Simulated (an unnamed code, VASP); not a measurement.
# BiPbIO2: VASP beside the unnamed code

Aim: how closely do two programs agree when they are given the same cell, functional and k mesh? The cell comes out of the VASP series on this material, whose earlier steps may have relaxed, scaled or displaced it; both programs get it as it stands.

Calculated with the unnamed code; plane waves, with VASP 6.6.1 beside it; relaxation of cell and atoms at LDA.

## 1. The structure

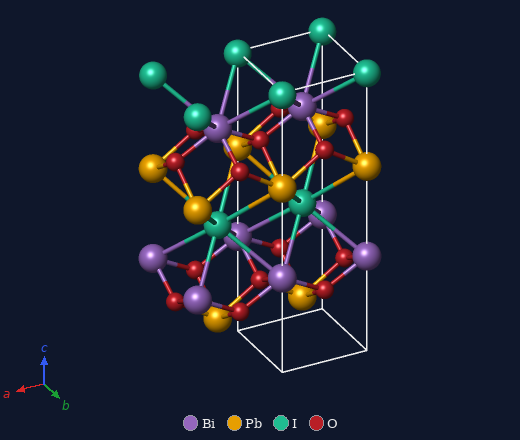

The cell as given, from a free direction (bismuth purple, lead orange, iodine teal, oxygen red). 2×1×1 cells are drawn. This picture shows the conventional cell, with its axes. Some periodic images of atoms are drawn too.

Structure file:

```xyz
5
Lattice="-1.9877 1.9877 6.6742 1.9877 -1.9877 6.6742 1.9877 1.9877 -6.6742" Properties=species:S:1:pos:R:3 pbc="T T T"
Bi    0.0000    0.0000    4.5022
Pb    0.0000    0.0000    8.7904
I     0.0000    0.0000   13.2360
O     1.9877    0.0000    3.4213
O     0.0000    1.9877    3.4213
```

## 2. VASP: relaxation of cell and atoms, LDA

The relaxed volume is the usual yardstick between codes: its relative difference is about their pressure difference at one cell divided by the bulk modulus.

Lines of VASP's logs that name or quote its potential files are left out.

INCAR

```
SYSTEM = BiPbIO2
PREC = Accurate
ENCUT = 520
EDIFF = 1E-06
NELM = 100
ISMEAR = 0
SIGMA = 0.03
LREAL = .FALSE.
ALGO = Normal
GGA = CA
NBANDS = 30
LORBIT = 11
LWAVE = .FALSE.
LCHARG = .FALSE.
KPAR = 4
IBRION = 2
NSW = 50
ISIF = 3
EDIFFG = -0.01
```

POSCAR

```
BiPbIO2
1.0
   -1.9877375991      1.9877375991      6.6742405542
    1.9877375991     -1.9877375991      6.6742405542
    1.9877375991      1.9877375991     -6.6742405542
Bi Pb I O
1 1 1 2
Direct
    0.3372833543      0.3372833543      0.0000000000
    0.6585315870      0.6585315870      0.0000000000
    0.9915724999      0.9915724999      0.0000000000
    0.2563057794      0.7563057794      0.5000000000
    0.7563057794      0.2563057794      0.5000000000
```

KPOINTS

```
Automatic mesh
0
Gamma
8 8 8
0 0 0
```

PAW data sets: Bi_d, Pb_d, I and O (LDA family, release 64).

Run with:

```
> mpirun -np 4 vasp_std
```

Numbers of over 12 decimals in the logs are rounded to 6 here.

Output:

```text
[banner, memory and clock lines left out]
running    4 mpi-ranks, on    1 nodes
 distrk:  each k-point on    1 cores,    4 groups
 distr:  one band on    1 cores,    1 groups

 POSCAR found type information on POSCAR BiPbI O
 POSCAR found :  4 types and       5 ions
 LDA part: xc-table for (Slater(with rela. corr.)+CA(PZ))
 , standard interpolation
 POSCAR, INCAR and KPOINTS ok, starting setup
 FFT: planning ... GRIDC
 FFT: planning ... GRID_SOFT
 FFT: planning ... GRID
 WAVECAR not read
 entering main loop
       N       E                     dE             d eps       ncg     rms          rms(c)
DAV:   1     0.555272301406E+03    0.55527E+03   -0.23465E+04  3540   0.179E+03
DAV:   2     0.491255985847E+02   -0.50615E+03   -0.48368E+03  3614   0.493E+02
DAV:   3    -0.279563528177E+02   -0.77082E+02   -0.73429E+02  4598   0.198E+02
DAV:   4    -0.320274078631E+02   -0.40711E+01   -0.40327E+01  4224   0.467E+01
DAV:   5    -0.321926167968E+02   -0.16521E+00   -0.16509E+00  4742   0.104E+01    0.121E+01
DAV:   6    -0.281080983055E+02    0.40845E+01   -0.16466E+01  5506   0.507E+01    0.553E+00
DAV:   7    -0.279511834951E+02    0.15691E+00   -0.27664E+00  4552   0.122E+01    0.293E+00
DAV:   8    -0.279216498159E+02    0.29534E-01   -0.64456E-01  4608   0.498E+00    0.113E+00
DAV:   9    -0.278992864525E+02    0.22363E-01   -0.31513E-02  5784   0.230E+00    0.331E-01
DAV:  10    -0.278999850288E+02   -0.69858E-03   -0.88995E-03  4926   0.925E-01    0.162E-01
DAV:  11    -0.278996809419E+02    0.30409E-03   -0.12151E-03  5458   0.363E-01    0.356E-02
DAV:  12    -0.278997073477E+02   -0.26406E-04   -0.37247E-04  4052   0.105E-01    0.334E-02
DAV:  13    -0.278997008949E+02    0.64529E-05   -0.17522E-05  5652   0.446E-02    0.164E-02
DAV:  14    -0.278996993468E+02    0.15480E-05   -0.11736E-05  4616   0.308E-02    0.357E-03
DAV:  15    -0.278996994471E+02   -0.10030E-06   -0.16045E-06  3036   0.104E-02
   1 F= -.27899699E+02 E0= -.27899699E+02  d E =-.278997E+02
 curvature:   0.00 expect dE= 0.000E+00 dE for cont linesearch  0.000E+00
 trial: gam= 0.00000 g(F)=  0.741E-06 g(S)=  0.127E-05 ort = 0.000E+00 (trialstep = 0.100E+01)
 search vector abs. value=  0.201E-05
 reached required accuracy - stopping structural energy minimisation
```

OUTCAR, selected parts (step 2):

```text
ion  position               nearest neighbor table
   1  0.337  0.337  0.000-   4 2.26   5 2.26   4 2.26   5 2.26   3 3.48   3 3.48   3 3.48   3 3.48
                             2 3.69   2 3.69   2 3.69   2 3.69
   2  0.659  0.659  0.000-   4 2.38   5 2.38   4 2.38   5 2.38   3 3.59   3 3.59   3 3.59   3 3.59
                             1 3.69   1 3.69   1 3.69   1 3.69
   3  0.992  0.992  0.000-   1 3.48   1 3.48   1 3.48   1 3.48   2 3.59   2 3.59   2 3.59   2 3.59

  LATTYP: Found a body centered tetragonal cell.
 ALAT       =     3.9754751982
 C/A-ratio  =     3.3577070521

 Subroutine GETGRP returns: Found  8 space group operations
 (whereof  8 operations were pure point group operations)

The static configuration has the point symmetry C_4v.

 Found     59 irreducible k-points:

   k-points           NKPTS =     59   k-points in BZ     NKDIM =     59   number of bands    NBANDS=     30

   dimension x,y,z NGX =    54 NGY =   54 NGZ =   54
   dimension x,y,z NGXF=   108 NGYF=  108 NGZF=  108

   ENCUT  =  520.0 eV  38.22 Ry    6.18 a.u.  13.47 13.47 13.47*2*pi/ulx,y,z

   NELECT =      48.0000    total number of electrons

 k-points in reciprocal lattice and weights: Automatic mesh
   0.00000000  0.00000000  0.00000000       0.002
   0.12500000  0.00000000  0.00000000       0.016
   0.25000000  0.00000000  0.00000000       0.016
   0.37500000  0.00000000  0.00000000       0.016
   0.50000000  0.00000000  0.00000000       0.008
   0.12500000  0.12500000  0.00000000       0.016
   0.25000000  0.12500000  0.00000000       0.031
   0.37500000  0.12500000  0.00000000       0.031
   0.50000000  0.12500000  0.00000000       0.031
[...]
-0.37500000 -0.37500000  0.37500000       0.004
   0.50000000  0.50000000  0.50000000       0.002

 average (electrostatic) potential at core
       1-104.8237       2 -90.2120       3 -89.8485       4 -69.7418       5 -69.7418

 E-fermi :   5.7348

 k-point     1 :       0.0000    0.0000    0.0000
  band No.  band energies     occupation
    ...
     20       3.7519      2.00000
     21       3.7519      2.00000
     22       4.7471      2.00000
     23       4.7471      2.00000
     24       5.0710      2.00000
     25       7.1820      0.00000
     26      10.2072      0.00000
     27      10.8244      0.00000
     28      10.8244      0.00000
     29      11.5132      0.00000
    ...

 k-point     2 :       0.1250    0.0000    0.0000
  band No.  band energies     occupation
    ...
     20       3.6786      2.00000
     21       3.9072      2.00000
     22       4.4769      2.00000
     23       4.8183      2.00000
     24       5.2073      2.00000
     25       7.7646      0.00000
     26       9.7451      0.00000
     27      10.5712      0.00000
     28      10.7142      0.00000
     29      11.5731      0.00000
    ...

 k-point     3 :       0.2500    0.0000    0.0000
  band No.  band energies     occupation
    ...
     20       3.3672      2.00000
     21       4.0189      2.00000
     22       4.6949      2.00000
     23       5.0065      2.00000
     24       5.2645      2.00000
     25       8.5524      0.00000
     26       9.4989      0.00000
     27      10.0626      0.00000
     28      10.5424      0.00000
     29      11.6182      0.00000
    ...

  Total        0.0017227      0.0017227      0.0112093      0.0000000      0.0000000      0.0000000
  in kB        0.0261669      0.0261669      0.1702587      0.0000000      0.0000000      0.0000000
  external PRESSURE =       0.0741975 kB  Pullay stress =       0.0000000 kB

  energy-cutoff  :      520.00
  volume of cell :      105.48
      direct lattice vectors                 reciprocal lattice vectors
    -1.987737599  1.987737599  6.674240554     0.000000000  0.251542256  0.074914890
     1.987737599 -1.987737599  6.674240554     0.251542256  0.000000000  0.074914890
     1.987737599  1.987737599 -6.674240554     0.251542256  0.251542256  0.000000000

 POSITION                                       TOTAL-FORCE (eV/Angst)
 -----------------------------------------------------------------------------------
      0.00000      0.00000      4.50222         0.000000      0.000000     -0.001860
      0.00000      0.00000      8.79040         0.000000      0.000000      0.000846
      0.00000      0.00000     13.23599        -0.000000     -0.000000     -0.002351
      1.98774      0.00000      3.42129         0.000000      0.000000      0.001682
      0.00000      1.98774      3.42129        -0.000000     -0.000000      0.001682
 -----------------------------------------------------------------------------------
    total drift:                               -0.000001     -0.000001      0.000225

  FREE ENERGIE OF THE ION-ELECTRON SYSTEM (eV)
  ---------------------------------------------------
  free  energy   TOTEN  =       -27.8996994471 eV

  energy  without entropy=      -27.8996994471  energy(sigma->0) =      -27.89969945

 reached required accuracy - stopping structural energy minimisation

 total charge
# of ion       s       p       d       tot
------------------------------------------
    1        1.616   0.946  10.025  12.587
    2        1.458   0.537   9.871  11.865
    3        1.515   2.795   0.014   4.324
    4        1.567   3.388   0.000   4.955
    5        1.567   3.388   0.000   4.955
--------------------------------------------------
tot          7.722  11.054  19.910  38.685

[... 3 further parts left out ...]
```

CONTCAR:

```
BiPbIO2
   1.00000000000000
    -1.9877375990999999    1.9877375990999999    6.6742405541999998
     1.9877375990999999   -1.9877375990999999    6.6742405541999998
     1.9877375990999999    1.9877375990999999   -6.6742405541999998
  Bi              Pb              I               O
     1     1     1     2
Direct
     0.3372833542999985    0.3372833542999985    0.0000000000000000
     0.6585315869999988    0.6585315869999988    0.0000000000000000
     0.9915724999000020    0.9915724999000020    0.0000000000000000
     0.2563057794000017    0.7563057794000017    0.5000000000000000
     0.7563057794000017    0.2563057794000017    0.5000000000000000
```

## 3. The unnamed code: relaxation of cell and atoms, LDA

The unnamed code runs on its default PAW (the set named soft_2) files.

The same cell, functional (in two slightly different forms), mesh and smearing now go to the unnamed code, which takes its cutoff from its data sets.

input.yaml

```yaml
crystal:
  lattice:
    - [-1.9877375991, 1.9877375991, 6.6742405542]
    - [1.9877375991, -1.9877375991, 6.6742405542]
    - [1.9877375991, 1.9877375991, -6.6742405542]
  atoms:
    - { symbol: Bi, position: [0.3372833543, 0.3372833543, 0.0] }
    - { symbol: Pb, position: [0.658531587, 0.658531587, 0.0] }
    - { symbol: I, position: [0.9915724999, 0.9915724999, 0.0] }
    - { symbol: O, position: [0.2563057794, 0.7563057794, 0.5] }
    - { symbol: O, position: [0.7563057794, 0.2563057794, 0.5] }
hamiltonian:
  xc: lda
  pseudopotentials: { kind: paw }
kpoints:
  mp_grid: { grid: [8, 8, 8] }
scf:
  occupations: { method: gaussian, width: 0.03 }
relax:
  f_tol: 0.01
  max_steps: 60
  cell: { stress_tol: 0.05 }
output:
  forces: true
  stress: true
```

Run with:

```
> dft run input.yaml --threads 4 --pin off --max-ram 9216MiB --backend cpu --events-out ev --progress --plain --runs-dir out
```

Output:

```text
basis.fft_grid_basis auto: the FFT boxes are laid along the combinations [[1, 0, 1], [0, 1, 1], [0, 0, 1]] of the cell's own vectors, 3.975, 3.975 and 7.242 Å long. The dense box has 27×27×50 points. Along the cell's own vectors, as sized, it would have 50×50×50, 3.43 times as many. Of the 8 symmetry operations that the crystal satisfies within crystal.symmetry.tolerance (time reversal apart; of a slab, those that ke [...]
Engine: dft, aarch64-unknown-linux-gnu
Pseudopotentials: kind: paw
Pseudopotential: Bi, paw, valence charge 15, recommended cutoff 420 eV (normal), Bi.paw
Pseudopotential: Pb, paw, valence charge 14, recommended cutoff 420 eV (normal), Pb.paw
Pseudopotential: I, paw, valence charge 17, recommended cutoff 420 eV (normal), I.paw
Pseudopotential: O, paw, valence charge 6, recommended cutoff 420 eV (normal), O.paw
Functional definition: SPW92
  exchange = slater_x
  correlation = pw_c
Crystal: 5 atoms, lattice volume = 105.482 Å³
Basis set: ecut = 420 eV, 2067 PW (Γ), FFT grids on a1+a3, a2+a3, a3
Bands: 35, of which v1, the nominal top of the filled ones, is band 29 counted from 1 (28 counted from 0)
Symmetry: 8 space group operations
Space group: I4mm (ITA 107), of the structure as read, at distance tolerance 4.7e-5 Å
k-points: 59 of 512 (time reversal used)
Non-local potential: Bi, projectors of the file, l = 0: 2, l = 1: 2, l = 2: 2, l = 3: 2
Non-local potential: Pb, projectors of the file, l = 0: 2, l = 1: 2, l = 2: 2, l = 3: 2
Non-local potential: I, projectors of the file, l = 0: 2, l = 1: 2, l = 2: 2, l = 3: 2
Non-local potential: O, projectors of the file, l = 0: 2, l = 1: 2, l = 2: 1
PAW form: soft (Blöchl's): semilocal exchange-correlation on the pseudo side does not see the compensation charge
PAW frozen core: Bi, regenerated for the run's functional, and the local potential with it (the file was generated under x = pbe(κ = 0.804, μ = 0.219515), c = pbe(β = 0.066725))
PAW frozen core: Pb, regenerated for the run's functional, and the local potential with it (the file was generated under x = pbe(κ = 0.804, μ = 0.219515), c = pbe(β = 0.066725))
PAW frozen core: I, regenerated for the run's functional, and the local potential with it (the file was generated under x = pbe(κ = 0.804, μ = 0.219515), c = pbe(β = 0.066725))
PAW frozen core: O, regenerated for the run's functional, and the local potential with it (the file was generated under x = pbe(κ = 0.804, μ = 0.219515), c = pbe(β = 0.066725))
PAW one-centre angular grid: Bi, 590 points (default); XC on 64 Gauss nodes
PAW one-centre angular grid: Pb, 590 points (default); XC on 64 Gauss nodes
PAW one-centre angular grid: I, 590 points (default); XC on 64 Gauss nodes
PAW one-centre angular grid: O, 110 points (default); XC on 64 Gauss nodes
Initial density: superposition of atomic densities (neutral atoms: chi_scale 0, normalization atom), corrected by the library's trained network
Initial wavefunctions: pseudopotential atomic-orbital guess
Functional: x = slater, c = lda
SCF iter   1: F=—  HF=-32155.155174 eV  |F-HF|=—  |Δ(HF+E_count)|=         —  Δρ=1.25e-2  dr2=1.53e-1  ethr=1.77e-3  ⟨swp⟩=8.4  Hψ=10166  notcnv=0  defer=4
preconditioner: auto → Resta (q_TF=auto, 2.469 Å⁻¹)  ε∞=3.4  [insulator: Δε(μ)=1.531 eV  Ē_g=16.036 eV  σ=0.030 eV  W_gap=1.00  n_scr=32 (ndim 8)  ℏωp=25.0 eV  f_vac=0.005  D(μ)=0.00/eV (n_scr^D=0)  ε∞_Penn≈3.4]
SCF iter   2: F=—  HF=-32155.124161 eV  |F-HF|=—  |Δ(HF+E_count)|=   3.10e-2  Δρ=4.90e-3  dr2=2.64e-2  ethr=2.64e-4  ⟨swp⟩=2.0  Hψ=2894  notcnv=0  defer=98
SCF iter   3: F=—  HF=-32155.118351 eV  |F-HF|=—  |Δ(HF+E_count)|=   5.81e-3  Δρ=9.08e-4  dr2=6.67e-4  ethr=4.55e-5  ⟨swp⟩=2.0  Hψ=2935  notcnv=0  defer=102
SCF iter   4: F=—  HF=-32155.118194 eV  |F-HF|=—  |Δ(HF+E_count)|=   1.58e-4  Δρ=2.21e-4  dr2=5.66e-5  ethr=1.15e-6  ⟨swp⟩=2.0  Hψ=3666  notcnv=0  defer=102
SCF iter   5: F=—  HF=-32155.118161 eV  |F-HF|=—  |Δ(HF+E_count)|=   3.24e-5  Δρ=5.67e-5  dr2=2.68e-6  ethr=9.76e-8  ⟨swp⟩=2.0  Hψ=3666  notcnv=0  defer=102
SCF iter   6: F=—  HF=-32155.118161 eV  |F-HF|=—  |Δ(HF+E_count)|=   6.37e-7  Δρ=1.31e-5  dr2=1.54e-7  ethr=4.62e-9  ⟨swp⟩=2.0  Hψ=3674  notcnv=0  defer=102
SCF iter   7: F=-32155.118161 eV  HF=-32155.118161 eV  |F-HF|=5.60e-9  |Δ(HF+E_count)|=   5.41e-8  Δρ=2.79e-6  dr2=8.45e-9  ethr=1.72e-10  ⟨swp⟩=5.0  Hψ=7585  notcnv=0
SCF 1 converged in 7 iterations: F = -32155.118161 eV  dr2 = 8.45e-9
  greatest PAW one-centre occupation: 1.000 electrons in one spin orbital (limit 2), on the I atom at site 2 (counted from 0), in its partial waves of l = 2
relax step   1: F+E_penalty+E_count = -32155.11816053 eV  Δ(F+E_penalty+E_count) = +0.000e0 eV  max|allowed force component| = 9.308e-2 eV/Å  Δτ_max = 0.0000 Å  P = -0.246 GPa  Ω = 105.482 Å³  (7 SCF iters, dr2 threshold 1.00e-7 eV, accepted)
[...]
relax step   2: F+E_penalty+E_count = -32155.11844115 eV  Δ(F+E_penalty+E_count) = -2.806e-4 eV  max|allowed force component| = 7.957e-2 eV/Å  Δτ_max = 0.0089 Å  P = +0.173 GPa  Ω = 105.386 Å³  energy of the carried Pulay correction = +2.082e-4 eV  (6 SCF iters, dr2 threshold 5.00e-7 eV, accepted)
[...]
relax step   3: F+E_penalty+E_count = -32155.11878670 eV  Δ(F+E_penalty+E_count) = -3.455e-4 eV  max|allowed force component| = 1.919e-3 eV/Å  Δτ_max = 0.0045 Å  P = +0.009 GPa  Ω = 105.392 Å³  energy of the carried Pulay correction = +1.946e-4 eV  (6 SCF iters, dr2 threshold 3.96e-7 eV, accepted)
[...]
relax step   4: F+E_penalty+E_count = -32155.11857866 eV  Δ(F+E_penalty+E_count) = +2.080e-4 eV  max|allowed force component| = 1.892e-3 eV/Å  Δτ_max = 0.0000 Å  P = +0.007 GPa  Ω = 105.392 Å³  stress off target by 3.22e-2 GPa  SCF on the basis re-selected at this cell (its energy is not comparable with the rows above)  (8 SCF iters)
basis re-selected at this cell: Δ(F+E_penalty+E_count) = +2.080e-4 eV, ΔP = -0.002 GPa vs the last step (what re-selecting the basis moved, of the pressure what is left beyond the Pulay correction that the steps carried, after the strain that the cell walked since its last selection, with what the two solves' SCF thresholds leave and, on support functions, any second-order correction that the steps lacked; it is no m [...]
SCF converged after 8 iterations
Free energy (F): -32155.118579 eV
Harris-Foulkes:  -32155.118579 eV  (|F-HF|=0.00e0)
Internal energy: -32155.118579 eV  (E = F + TS)
E sigma→0 (E₀):  -32155.118579 eV
Fermi energy:    9.852099 eV
--- Per-component energies (eV) ---
  E_band       = -455.367699
  E_kinetic    = 1130.187628
  E_local      = -4935.281560  (includes V_loc(G=0)·N_el)
  E_nonlocal   = 937.104956
  E_hartree    = 2062.851768
  E_xc         = -644.266998
  E_vxc        = -596.095214  (∫ρ·V_xc dr)
  E_paw        = -25408.232171  (= ΣΔE_a)
  E_vpaw       = -1116.991557  (= ΣTr[D̂ρ^β])
  E_aug_tail   = 0.004513  (compensation charges beyond the density's cutoff)
  E_ewald      = -5298.379174
  E_core_change = 0.892460  (= ΣΔE_core)
  E_smearing   = -0.000000  (= −TS)
  E_closure    = 0.000000  (closes the sum)
  Σ components = -32155.118579   (vs F -32155.118579, Δ=0.00e0)
--- Forces (eV/Å), atoms counted from 1 ---
  atom   1  Bi     0.00000000    -0.00000000    -0.00187887
  atom   2  Pb     0.00000000     0.00000000    -0.00189119
  atom   3  I      0.00000000     0.00000000     0.00048368
  atom   4  O      0.00000000     0.00000000     0.00164575
  atom   5  O     -0.00000000     0.00000000     0.00164575
  max |Σ_I F_I| component: 5.13e-6 eV/Å
--- Stress (GPa, compression-positive) ---
       -0.005383      -0.000000       0.000000
       -0.000000      -0.005383      -0.000000
        0.000000      -0.000000       0.032206
  P = ⅓ Tr σ = 0.0071 GPa (0.071 kbar)
--- Relaxed structure (3 steps of the walk, 3 accepted, 1 SCFs on fresh bases) ---
  F+E_penalty+E_count = -32155.11857866 eV   max|allowed force component| = 1.892e-3 eV/Å   (the final SCF, on the basis selected at the relaxed cell)
  cell:  # Å, volume = 105.3918 Å³
    - [-1.986159, 1.986159, 6.679113]
    - [1.986159, -1.986159, 6.679113]
    - [1.986159, 1.986159, -6.679113]
  atoms:
    - { symbol: Bi, position: [0.336955, 0.336955, 0] }
    - { symbol: Pb, position: [0.658818, 0.658818, 0] }
    - { symbol: I, position: [0.991517, 0.991517, 0] }
    - { symbol: O, position: [0.256355, 0.756355, 0.5] }
    - { symbol: O, position: [0.756355, 0.256355, 0.5] }
```

Run time: 17 s. Hardware: 4 threads of Arm Neoverse V2, shared host; peak memory 0.52 GiB.

## 4. Differences

Known differences besides the PAW data sets themselves: the two LDA forms differ slightly; both relaxations stop at a tolerance, which leaves soft axes loose, and VASP keeps its plane-wave basis; the data sets hold 58 valence electrons in the unnamed code (default PAW (the set named soft_2) files) and 48 in VASP; the cutoff is 420 eV in the unnamed code and 520 eV in VASP; the unnamed code makes its cores anew for this functional, VASP keeps those of its LDA data sets; the unnamed code adds a Pulay correction to the stress that steers its cell, VASP none. Total energies have different zeros and are not compared.

Both answers:

```csv
quantity,unnamed code,VASP,difference
volume (Å³),105.39,105.48,-0.09 %
"edge a after relaxation, in the typed setting (Å)",7.246,7.242,+0.05 %
```

The walks stopped with 0.01 GPa left in the unnamed code and 0.01 GPa in VASP; each walk ends within a tolerance, so the volume difference is uncertain by about these residues over the bulk modulus, most in soft cells.

## 5. Results

```
difference in volume (relaxation of cell and atoms, LDA) : -0.086 %
```

What this shows: The difference in volume is -0.086 % (relaxation of cell and atoms, LDA), within the 1.2 % picked in this series as the mark of a large difference, as far as the stopping tolerances let one tell. How closely two codes agree says nothing of how well the functional describes the real material.

[Lines on the potential files, build, host, timing and source positions are cut from VASP's logs without a mark.]

[Logs are printed without paths, hosts, clocks, repeated set-up lines and the standing remarks that a program may print on its own settings, such as how far it seeks lower states.]

[Hosts, paths, dates, database ids (printed as entryN), source tags and the programs' standing remarks are cut or masked in the printed files.]
